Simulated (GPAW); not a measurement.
# The Y L₃ edge of YN

YN, hexagonal, space group P6₃/mmc (No. 194); a = 4.040 Å and c = 4.930 Å. The nearest neighbours of the Y atom in question are five N at 2.33 to 2.46 Å. The Y L₃ edge was computed with LDA in GPAW, from dipole transitions into the empty bands. One of the 12 atoms of the repeated cell carries a full core hole. The lines are broadened by a Gaussian of 1.5 eV full width that widens to 3.5 eV at 25 eV.

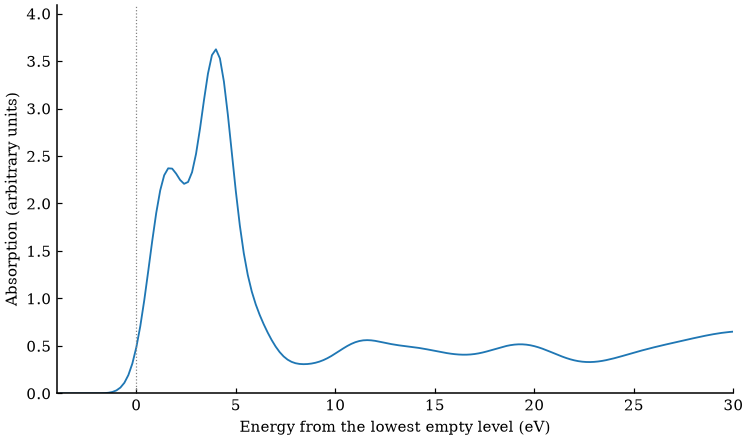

An L₃ edge shows transitions from the 2p level into empty d and, weakly, s states on the absorbing atom. The strongest maximum lies 4.0 eV above the lowest empty level, with others at 1.7 eV, 11.6 eV and 19.3 eV (66 %, 15 % and 14 % of its height). It climbs through half its greatest height at 0.9 eV. Only the L₃ part is shown: the L₂ edge isn't added. Only 6.4 Å part a hole from its images, so a larger cell could change the shape somewhat. This is not the usual form of YN, which has the space group Fm3̄m.

Measured cost of the runs behind these results (GPAW, LDA, YN, cutoff 500 eV), all on 4 MPI ranks of Intel Xeon 6975P-C (Granite Rapids), shared host:

| run | atoms | k-mesh | spectrum's k-mesh | empty bands | core hole | wall time |
| --- | --- | --- | --- | --- | --- | --- |
| SCF | 4 | 7×7×5 | – | – | – | 22 s |
| core-level spectrum | 12 | 3×3×3 | 4×4×4 | 157 | FCH | 2.9 min |
